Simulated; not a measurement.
**Run report: CH3BFGaO, molecular dynamics**

The run: molecular dynamics of CH3BFGaO. Method and program: RKS r2SCAN-d3bj/def2-SVP.

The geometry comes from this level: PBE0-D4/def2-TZVP.

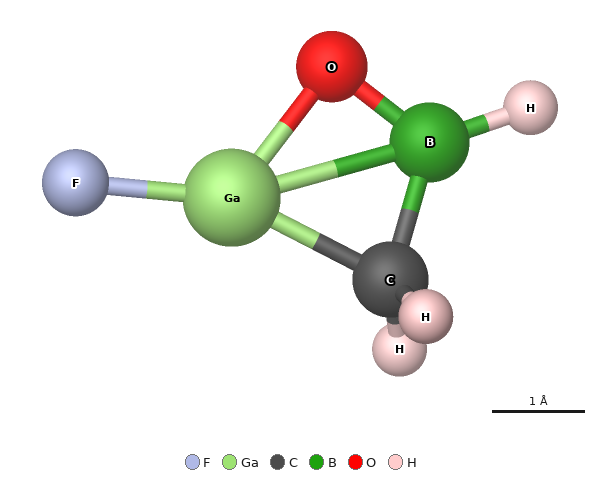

**Figure 1.** The starting structure (ball-and-stick view, seen at a tilt). Sticks mark near contacts.

### Key numbers

```csv
quantity,value
outcome,finished
mean temperature over the second half,473 K
trajectory,"30 steps, 60 fs"
ensemble,nvt_nose_hoover
temperature in the input,1000 K
time step,2 fs
potential energy (last step),−58890.8416 eV
mean-field energy (last step),−58890.8047 eV
dispersion energy (last step),−0.0369 eV
SCF solution under orbital rotations (last step),stable
largest force (length of the vector) (last step),2.746 eV/Å
dipole moment (last step),2.38 D
hardware,"4 threads of Arm Neoverse V2, 23 GiB of memory available, shared host"
wall time,67 s (CPU time 4.2 min)
peak memory,0.4 GiB
```

### Remarks

The program warns: the dispersion correction has no parameters fitted for this combination and takes those fitted for r2SCAN with other terms. So short a trajectory is not equilibrated. The mean temperature stays far from the 1000 K of the thermostat over the second half: the run isn't equilibrated.

### Input
```yaml
crystal:
  periodic: [false, false, false]
  atoms:
    - {symbol: F, position_ang: [-2.676380, -0.133307, 1.498067]}
    - {symbol: Ga, position_ang: [-1.152511, -0.052455, 0.672328]}
    - {symbol: C, position_ang: [0.778347, 0.201139, 0.450658]}
    - {symbol: B, position_ang: [0.358260, -0.140193, -1.063362]}
    - {symbol: O, position_ang: [-0.973555, -0.361615, -1.163986]}
    - {symbol: H, position_ang: [1.417980, -0.517534, 0.966288]}
    - {symbol: H, position_ang: [1.155455, 1.205766, 0.650680]}
    - {symbol: H, position_ang: [1.092404, -0.201801, -2.010663]}
basis:
  gaussian: {orbitals: def2-SVP}
hamiltonian: {xc: {name: r2SCAN}, dispersion: d3bj}
md: {timestep: 2 fs, n_steps: 30, ensemble: nvt_nose_hoover, temperature: 1000, initial_velocities: maxwell_boltzmann, seed: 755}
```

Run as:
```bash
dft run in.yaml --threads 4 --pin off --events-out ev --progress --plain --max-ram 10444MiB
```

### Log
```
Warning: the engine holds no damping parameters fitted to this dispersion correction and functional, so the run takes those fitted to r2scan beside the three-body term, which d3bj leaves out (hamiltonian.dispersion, under Limitations)
Functional definition: r2SCAN
  name "r2SCAN"
  cite "Furness, Kaplan, Ning, Perdew & Sun, J. Phys. Chem. Lett. 11, 8208 (2020) doi:10.1021/acs.jpclett.0c02405"
  cite "Furness, Kaplan, Ning, Perdew & Sun, J. Phys. Chem. Lett. 11, 9248 (2020) doi:10.1021/acs.jpclett.0c03077"
  parent r2scan
  parameter k0 = 0.174
  parameter k1 = 0.065
  parameter a1 = 4.9479
  exchange = r2scan_x(k0 = k0, k1 = k1, a1 = a1)
  correlation = r2scan_c
1132 factors; their error is unknown
mean field evaluation 1: about -58878.8463 eV, gradient 7.8e1 eV
mean field evaluation 2: about -58840.5463 eV, gradient 1.5e2 eV
mean field evaluation 4: about -58890.9239 eV, gradient 1.5e1 eV
mean field evaluation 8: about -58891.3757 eV, gradient 1.5e-1 eV
mean field evaluation 16: about -58891.3278 eV, gradient 2.5e-4 eV
mean field -58891.32781175 eV, -2164.2163791061 hartree, gradient 7.7e-6 eV, S^2 0.000000; 0 other end points of the search recorded, 0 dependent functions left out
the calculation of the forces begins
reference -58891.32782399 eV, -2164.2163795558 hartree; 31, 31 occupied and 72, 72 virtual orbitals, 1132 factors
md step     0: t =     0.00 fs  T =  1000.0 K  F+E_penalty+E_count = -58891.36420778 eV  E_kin = 0.775560 eV  conserved = -58890.58864779 eV  (30 SCF iters)
these checks for a lower state are left out or cut short: starts, cluster_reference, orbital_swaps, neighbouring_geometries, increment
1132 factors; their error is unknown
mean field -58890.92227520 eV, -2164.2014759128 hartree, gradient 1.8e-5 eV, S^2 0.000000; 0 other end points of the search recorded, 0 dependent functions left out
the calculation of the forces begins
reference -58890.92228744 eV, -2164.2014763627 hartree; 31, 31 occupied and 72, 72 virtual orbitals, 1132 factors
md step     1: t =     2.00 fs  T =   620.6 K  F+E_penalty+E_count = -58890.95869275 eV  E_kin = 0.481282 eV  conserved = -58890.47742935 eV  (30 SCF iters, 3 dispersion substeps)
[... from here on the SCF iterations and repeated set-up lines of each step are left out, up to the last step ...]
md step     2: t =     4.00 fs  T =   569.0 K  F+E_penalty+E_count = -58890.95950218 eV  E_kin = 0.441270 eV  conserved = -58890.51839148 eV  (33 SCF iters, 3 dispersion substeps)
md step     3: t =     6.00 fs  T =   681.5 K  F+E_penalty+E_count = -58891.09076712 eV  E_kin = 0.528535 eV  conserved = -58890.56270371 eV  (31 SCF iters, 3 dispersion substeps)
md step     4: t =     8.00 fs  T =   230.6 K  F+E_penalty+E_count = -58890.62871066 eV  E_kin = 0.178823 eV  conserved = -58890.45067623 eV  (32 SCF iters, 3 dispersion substeps)
md step     5: t =    10.00 fs  T =   338.1 K  F+E_penalty+E_count = -58890.81799180 eV  E_kin = 0.262242 eV  conserved = -58890.55687763 eV  (31 SCF iters, 3 dispersion substeps)
md step     6: t =    12.00 fs  T =   435.9 K  F+E_penalty+E_count = -58890.87915197 eV  E_kin = 0.338069 eV  conserved = -58890.54282886 eV  (32 SCF iters, 3 dispersion substeps)
md step     7: t =    14.00 fs  T =   313.6 K  F+E_penalty+E_count = -58890.75565163 eV  E_kin = 0.243232 eV  conserved = -58890.51489322 eV  (31 SCF iters, 3 dispersion substeps)
md step     8: t =    16.00 fs  T =   533.3 K  F+E_penalty+E_count = -58890.96766015 eV  E_kin = 0.413599 eV  conserved = -58890.55754564 eV  (31 SCF iters, 3 dispersion substeps)
md step     9: t =    18.00 fs  T =   592.7 K  F+E_penalty+E_count = -58890.96377213 eV  E_kin = 0.459673 eV  conserved = -58890.50909054 eV  (33 SCF iters, 3 dispersion substeps)
md step    10: t =    20.00 fs  T =   572.1 K  F+E_penalty+E_count = -58890.99904692 eV  E_kin = 0.443687 eV  conserved = -58890.56206312 eV  (31 SCF iters, 3 dispersion substeps)
md step    11: t =    22.00 fs  T =   444.8 K  F+E_penalty+E_count = -58890.85792587 eV  E_kin = 0.345000 eV  conserved = -58890.52126578 eV  (31 SCF iters, 3 dispersion substeps)
md step    12: t =    24.00 fs  T =   540.2 K  F+E_penalty+E_count = -58890.94086514 eV  E_kin = 0.418922 eV  conserved = -58890.53204368 eV  (32 SCF iters, 3 dispersion substeps)
md step    13: t =    26.00 fs  T =   615.6 K  F+E_penalty+E_count = -58891.05675608 eV  E_kin = 0.477453 eV  conserved = -58890.59164423 eV  (33 SCF iters, 3 dispersion substeps)
md step    14: t =    28.00 fs  T =   352.1 K  F+E_penalty+E_count = -58890.71579617 eV  E_kin = 0.273056 eV  conserved = -58890.45708174 eV  (33 SCF iters, 3 dispersion substeps)
md step    15: t =    30.00 fs  T =   636.8 K  F+E_penalty+E_count = -58891.06894797 eV  E_kin = 0.493857 eV  conserved = -58890.59168690 eV  (33 SCF iters, 3 dispersion substeps)
md step    16: t =    32.00 fs  T =   478.4 K  F+E_penalty+E_count = -58890.88599495 eV  E_kin = 0.371012 eV  conserved = -58890.53426204 eV  (33 SCF iters, 3 dispersion substeps)
md step    17: t =    34.00 fs  T =   312.1 K  F+E_penalty+E_count = -58890.73086419 eV  E_kin = 0.242038 eV  conserved = -58890.51014327 eV  (31 SCF iters, 3 dispersion substeps)
md step    18: t =    36.00 fs  T =   539.0 K  F+E_penalty+E_count = -58890.94989710 eV  E_kin = 0.418041 eV  conserved = -58890.55556704 eV  (30 SCF iters, 3 dispersion substeps)
md step    19: t =    38.00 fs  T =   616.9 K  F+E_penalty+E_count = -58890.98865589 eV  E_kin = 0.478481 eV  conserved = -58890.53731873 eV  (33 SCF iters, 3 dispersion substeps)
md step    20: t =    40.00 fs  T =   508.9 K  F+E_penalty+E_count = -58890.89593486 eV  E_kin = 0.394718 eV  conserved = -58890.53186250 eV  (32 SCF iters, 3 dispersion substeps)
md step    21: t =    42.00 fs  T =   550.1 K  F+E_penalty+E_count = -58890.95605806 eV  E_kin = 0.426658 eV  conserved = -58890.56351987 eV  (33 SCF iters, 3 dispersion substeps)
md step    22: t =    44.00 fs  T =   538.6 K  F+E_penalty+E_count = -58890.92547812 eV  E_kin = 0.417693 eV  conserved = -58890.54565354 eV  (33 SCF iters, 3 dispersion substeps)
md step    23: t =    46.00 fs  T =   400.0 K  F+E_penalty+E_count = -58890.81377978 eV  E_kin = 0.310229 eV  conserved = -58890.54480652 eV  (32 SCF iters, 3 dispersion substeps)
md step    24: t =    48.00 fs  T =   300.5 K  F+E_penalty+E_count = -58890.70596802 eV  E_kin = 0.233023 eV  conserved = -58890.51687523 eV  (31 SCF iters, 3 dispersion substeps)
md step    25: t =    50.00 fs  T =   460.4 K  F+E_penalty+E_count = -58890.88320140 eV  E_kin = 0.357099 eV  conserved = -58890.57312702 eV  (32 SCF iters, 3 dispersion substeps)
md step    26: t =    52.00 fs  T =   363.2 K  F+E_penalty+E_count = -58890.80076482 eV  E_kin = 0.281668 eV  conserved = -58890.56962847 eV  (32 SCF iters, 3 dispersion substeps)
md step    27: t =    54.00 fs  T =   256.3 K  F+E_penalty+E_count = -58890.65801275 eV  E_kin = 0.198814 eV  conserved = -58890.51250704 eV  (30 SCF iters, 3 dispersion substeps)
md step    28: t =    56.00 fs  T =   594.4 K  F+E_penalty+E_count = -58890.98274112 eV  E_kin = 0.460959 eV  conserved = -58890.57912926 eV  (29 SCF iters, 3 dispersion substeps)
md step    29: t =    58.00 fs  T =   523.2 K  F+E_penalty+E_count = -58890.88574902 eV  E_kin = 0.405768 eV  conserved = -58890.54280789 eV  (32 SCF iters, 3 dispersion substeps)
these checks for a lower state are left out or cut short: starts, cluster_reference, orbital_swaps, neighbouring_geometries, increment
1132 factors; their error is unknown
mean field -58890.80471563 eV, -2164.1971556784 hartree, gradient 1.5e-5 eV, S^2 0.000000; 0 other end points of the search recorded, 0 dependent functions left out
the calculation of the forces begins
reference -58890.80472789 eV, -2164.1971561288 hartree; 31, 31 occupied and 72, 72 virtual orbitals, 1132 factors
1132 factors; their error is unknown
mean field evaluation 256: about -58890.8489 eV, gradient 1.1e0 eV
mean field -58890.80471563 eV, -2164.1971556784 hartree, gradient 1.5e-5 eV, S^2 0.000000; 1 other end points of the search recorded, 0 dependent functions left out
the calculation of the forces begins
reference -58890.80472789 eV, -2164.1971561288 hartree; 31, 31 occupied and 72, 72 virtual orbitals, 1132 factors
md step    30: t =    60.00 fs  T =   487.6 K  F+E_penalty+E_count = -58890.84162114 eV  E_kin = 0.378184 eV  conserved = -58890.53139961 eV  (30 SCF iters, 3 dispersion substeps)
```

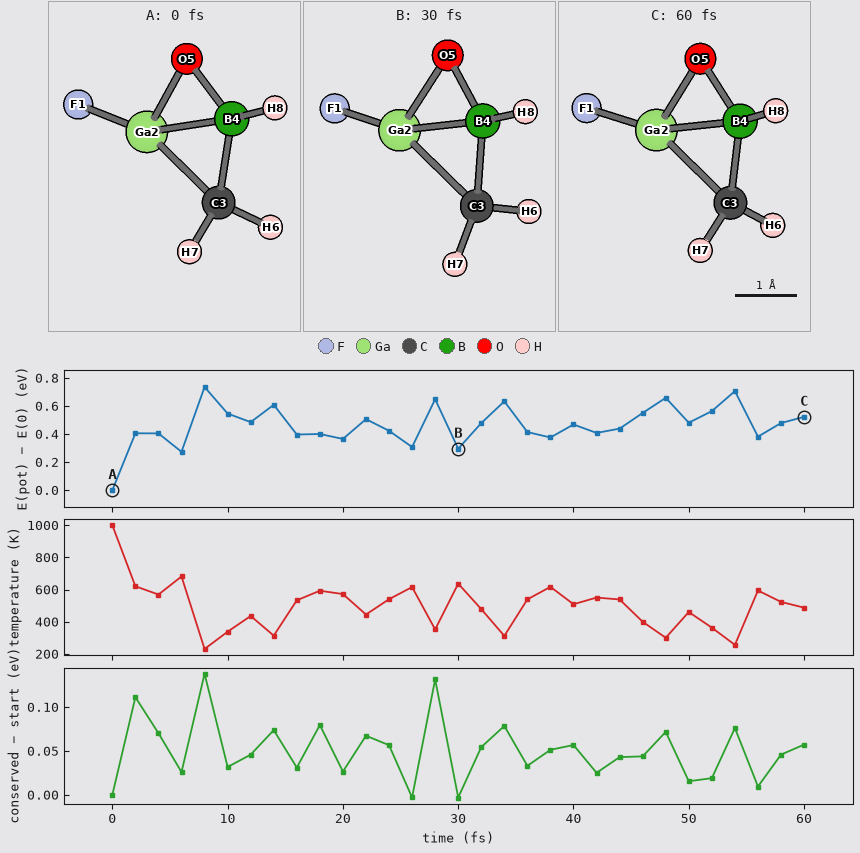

**Figure 2.** Frames of the molecular dynamics (ball-and-stick, seen at a tilt) above the curves, on which the letters mark them. The trajectory kept here has 31 frames over 60 fs. The temperature starts at 1000 K, ranges from 231 to 1000 K and averages 473 K over the second half. The potential energy ends 0.523 eV above its first value. The conserved quantity stays within 0.14 eV. After an unweighted best fit of the last frame on the first, the root-mean-square displacement is 0.14 Å, and H8 has moved furthest (0.26 Å).

```
Total energy: -58890.84163339 eV, -2164.1985123809 hartree
Atom 0 at    -2.686007    -0.129956     1.606112 Å, force     1.222370     0.088210    -0.974804 eV/Å
Atom 1 at    -1.161789    -0.045573     0.636845 Å, force    -1.327042    -0.182975     1.385798 eV/Å
Atom 2 at     0.788882     0.156743     0.480124 Å, force    -2.097617     0.618159    -1.660469 eV/Å
Atom 3 at     0.377598    -0.092957    -1.049855 Å, force     1.412440     0.134957    -2.069829 eV/Å
Atom 4 at    -0.933013    -0.406878    -1.169434 Å, force    -0.240766     0.006837    -0.518300 eV/Å
Atom 5 at     1.252388    -0.535706     1.092711 Å, force     1.512124    -1.891087     1.258110 eV/Å
Atom 6 at     1.121081     1.130200     0.707155 Å, force     0.792718     1.653316     0.419582 eV/Å
Atom 7 at     1.139172     0.093605    -2.185125 Å, force    -1.274228    -0.427417     2.159912 eV/Å
Dipole moment:     0.359127     0.129494     0.317355 e Å
```

### Trajectory as extended XYZ (Å, eV, eV/Å), 12 of the 31 frames kept, from step=0 to step=30
```
8
Properties=species:S:1:pos:R:3:forces:R:3 step=0 time_fs=0.0 energy=-58891.36421 temperature=1000.0
F    -2.6764   -0.1333    1.4981   -0.1671  -0.0152   0.0560
Ga   -1.1525   -0.0525    0.6723    0.1213   0.0412   0.1243
C     0.7783    0.2011    0.4507   -0.2505  -0.0643  -0.1429
B     0.3583   -0.1402   -1.0634   -0.0525   0.0251   0.1806
O    -0.9736   -0.3616   -1.1640   -0.1873  -0.0683  -0.2169
H     1.4180   -0.5175    0.9663    0.2204  -0.2272   0.1755
H     1.1555    1.2058    0.6507    0.1360   0.3272   0.0739
H     1.0924   -0.2018   -2.0107    0.1797  -0.0185  -0.2504
8
Properties=species:S:1:pos:R:3:forces:R:3 step=3 time_fs=6.0 energy=-58891.09077 temperature=681.5
F    -2.7022   -0.1344    1.5321    1.1219   0.0189  -0.6734
Ga   -1.1396   -0.0529    0.6592   -2.2753   0.2881   1.4095
C     0.7055    0.2252    0.4547    2.3754  -0.0603   0.0218
B     0.3802   -0.1487   -1.0817    0.1178   0.6688  -0.0314
O    -0.9659   -0.3601   -1.1341    0.0103  -0.6823  -1.7224
H     1.2498   -0.6508    0.8775    0.0856   0.3464   0.1731
H     1.2852    1.1487    0.6938   -0.3773  -0.4571   0.0695
H     1.2350   -0.1807   -2.0250   -1.0584  -0.1225   0.7533
8
Properties=species:S:1:pos:R:3:forces:R:3 step=5 time_fs=10.0 energy=-58890.81799 temperature=338.1
F    -2.7095   -0.1349    1.5488    1.4779   0.0221  -0.8926
Ga   -1.1365   -0.0525    0.6539   -3.0012   0.4257   1.7316
C     0.6887    0.2389    0.4577    1.5690  -0.4173  -0.7005
B     0.3835   -0.1430   -1.0790    0.6528   0.7204  -0.7904
O    -0.9605   -0.3663   -1.1325    0.0649  -0.8208  -1.8525
H     1.1382   -0.6700    0.8369    0.6256  -0.7246   0.5770
H     1.3433    1.0379    0.7467    0.3330   0.8340   0.3897
H     1.2903   -0.1949   -2.0733   -1.7219  -0.0396   1.5378
8
Properties=species:S:1:pos:R:3:forces:R:3 step=8 time_fs=16.0 energy=-58890.96766 temperature=533.3
F    -2.6982   -0.1353    1.5605    1.2629   0.0133  -0.7893
Ga   -1.1440   -0.0501    0.6527   -2.2800   0.4333   1.0192
C     0.7141    0.2458    0.4570    1.7837  -1.0204   0.5393
B     0.3877   -0.1159   -1.0774   -2.5219   0.5054   2.6236
O    -0.9508   -0.3895   -1.1608    0.1153  -0.3599  -0.5524
H     1.0857   -0.7500    0.8716    0.0489   0.6901  -0.2429
H     1.4124    0.9998    0.8684   -0.3916  -0.0393  -0.1547
H     1.0834   -0.2372   -1.9269    1.9828  -0.2224  -2.4427
8
Properties=species:S:1:pos:R:3:forces:R:3 step=11 time_fs=22.0 energy=-58890.85793 temperature=444.8
F    -2.6649   -0.1356    1.5583    0.2303  -0.0087  -0.2544
Ga   -1.1628   -0.0456    0.6567   -0.4532   0.2831   0.1613
C     0.7786    0.2271    0.4610    0.7056   1.1494   1.6280
B     0.3518   -0.0785   -1.0402    1.9148  -0.6999  -2.7405
O    -0.9397   -0.4207   -1.2014   -0.2599   0.2009   0.8273
H     1.0993   -0.7431    0.8864    0.3900  -0.0978  -0.0496
H     1.4355    1.0492    1.0108   -1.3937  -1.4740  -1.4552
H     1.1550   -0.2830   -2.1196   -1.1340   0.6470   1.8832
8
Properties=species:S:1:pos:R:3:forces:R:3 step=14 time_fs=28.0 energy=-58890.71580 temperature=352.1
F    -2.6279   -0.1360    1.5519   -1.2640  -0.0542   0.5826
Ga   -1.1834   -0.0397    0.6612    2.0293  -0.0489  -1.1402
C     0.8377    0.2067    0.4873   -3.8153  -3.5215  -2.2405
B     0.3578   -0.0586   -1.0616   -1.6748  -0.2884   2.8296
O    -0.9333   -0.4478   -1.2249   -0.0301   0.6462   1.5309
H     1.2248   -0.7494    0.8767    0.2075  -0.0467   0.0421
H     1.3076    0.9857    0.9157    1.9705   3.2790   1.5067
H     1.0188   -0.1518   -1.9190    2.5768   0.0345  -3.1111
8
Properties=species:S:1:pos:R:3:forces:R:3 step=16 time_fs=32.0 energy=-58890.88599 temperature=478.4
F    -2.6140   -0.1368    1.5525   -1.8569  -0.0494   0.9067
Ga   -1.1926   -0.0358    0.6616    2.8197  -0.3369  -1.3317
C     0.8406    0.1678    0.4923   -0.9804   2.2131  -0.0855
B     0.3534   -0.0530   -1.0559    1.7217  -0.4337  -1.4330
O    -0.9300   -0.4588   -1.2233    0.2451   0.7682   1.2166
H     1.3471   -0.7272    0.8614    0.2004  -0.2066   0.2967
H     1.3432    1.1618    0.9084   -0.9194  -2.0471  -0.9418
H     1.1920   -0.0283   -2.0802   -1.2302   0.0924   1.3719
8
Properties=species:S:1:pos:R:3:forces:R:3 step=19 time_fs=38.0 energy=-58890.98866 temperature=616.9
F    -2.6206   -0.1387    1.5668   -1.3746   0.0136   0.6044
Ga   -1.1949   -0.0315    0.6567    2.5822  -0.6607  -1.0741
C     0.8222    0.1393    0.4936   -2.2020  -3.0122  -1.7732
B     0.3857   -0.0547   -1.0772   -0.2737  -0.3761   0.8091
O    -0.9199   -0.4615   -1.2002    0.4326   0.7627   0.5085
H     1.4941   -0.6588    0.8744   -0.4931   0.0262   0.1030
H     1.2327    1.0371    0.7232    1.5152   3.3928   0.9934
H     1.1475    0.1620   -1.9970   -0.1866  -0.1462  -0.1710
8
Properties=species:S:1:pos:R:3:forces:R:3 step=22 time_fs=44.0 energy=-58890.92548 temperature=538.6
F    -2.6510   -0.1401    1.5914    0.0809   0.1484  -0.2998
Ga   -1.1849   -0.0303    0.6469    0.5593  -0.8283   0.2171
C     0.7707    0.0988    0.4639    2.5495   2.0954   0.9977
B     0.4053   -0.0727   -1.0693   -0.1094   0.5246  -0.4961
O    -0.9018   -0.4482   -1.1664   -0.3562   0.2563  -0.5901
H     1.5413   -0.5963    0.9543   -1.1981   0.6208  -0.4122
H     1.2391    1.1889    0.6357   -0.9540  -2.0099  -0.1419
H     1.0987    0.3630   -2.0409   -0.5720  -0.8073   0.7253
8
Properties=species:S:1:pos:R:3:forces:R:3 step=25 time_fs=50.0 energy=-58890.88320 temperature=460.4
F    -2.6812   -0.1390    1.6114    1.1076   0.1886  -0.9480
Ga   -1.1717   -0.0333    0.6378   -1.0265  -0.7246   1.2769
C     0.7577    0.0981    0.4464   -0.5199   1.3415  -0.2590
B     0.4063   -0.0831   -1.0562    0.0346   0.5309  -1.0191
O    -0.8913   -0.4290   -1.1447   -1.3530  -0.2520  -1.3832
H     1.3784   -0.5188    1.0074    1.3872  -1.5696   1.2164
H     1.1073    1.1009    0.5711    0.5632   1.2418   0.4466
H     1.0257    0.3695   -2.0536   -0.1932  -0.7565   0.6693
8
Properties=species:S:1:pos:R:3:forces:R:3 step=27 time_fs=54.0 energy=-58890.65801 temperature=256.3
F    -2.6915   -0.1364    1.6159    1.3877   0.1760  -1.0977
Ga   -1.1652   -0.0373    0.6349   -1.5929  -0.5659   1.5012
C     0.7557    0.1079    0.4418    2.2852   2.2164   2.4690
B     0.4057   -0.0816   -1.0624   -2.0718  -0.9397   2.3884
O    -0.8991   -0.4183   -1.1457   -1.3314  -0.2937  -1.2977
H     1.3492   -0.5945    1.1287   -0.4669   0.9447  -1.0444
H     1.1123    1.2374    0.6069   -0.3482  -2.2144  -0.0042
H     0.9447    0.2360   -1.9593    2.1382   0.6765  -2.9147
8
Properties=species:S:1:pos:R:3:forces:R:3 step=30 time_fs=60.0 energy=-58890.84162 temperature=487.6
F    -2.6860   -0.1300    1.6061    1.2224   0.0882  -0.9748
Ga   -1.1618   -0.0456    0.6368   -1.3270  -0.1830   1.3858
C     0.7889    0.1567    0.4801   -2.0976   0.6182  -1.6605
B     0.3776   -0.0930   -1.0499    1.4124   0.1350  -2.0698
O    -0.9330   -0.4069   -1.1694   -0.2408   0.0068  -0.5183
H     1.2524   -0.5357    1.0927    1.5121  -1.8911   1.2581
H     1.1211    1.1302    0.7072    0.7927   1.6533   0.4196
H     1.1392    0.0936   -2.1851   -1.2742  -0.4274   2.1599
```
